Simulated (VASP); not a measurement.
# Density of states of ZrSe₂

ZrSe₂ (space group P3̄m1, No. 164), with a = 3.765 Å and c = 6.143 Å. Computed with optB86b-vdW in VASP (10 × 10 × 6 k-points). The cell was relaxed with optB86b-vdW. Zero is the top of the valence band.

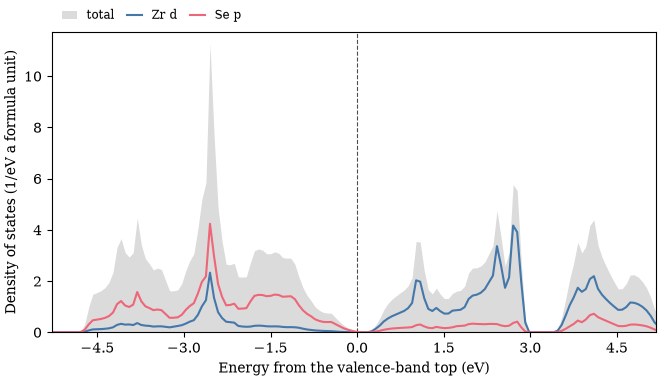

A gap of 0.17 eV parts the filled from the empty states on this mesh. The filled states reach without a break from zero down to about −4.8 eV and hold 12 electrons a formula unit; taken together they are mainly Se p (about 40 %). The run's other 12 electrons a formula unit lie deeper. In the first eV above the gap the states are mostly Zr d (about 55 %). Gaps from optB86b-vdW tend to fall short of measured ones. Shares are parts of the total, and like the curves by orbital they count only what lies inside spheres round the atoms. The run leaves out spin–orbit coupling, which splits some of these states by up to a few tenths of an eV.

The run (VASP, SCF and DOS, optB86b-vdW, ZrSe2, 3 atoms, k-mesh 10×10×6, cutoff 400 eV) took 93 s on 2 MPI ranks of Intel Xeon Platinum 8488C (Sapphire Rapids), shared host.
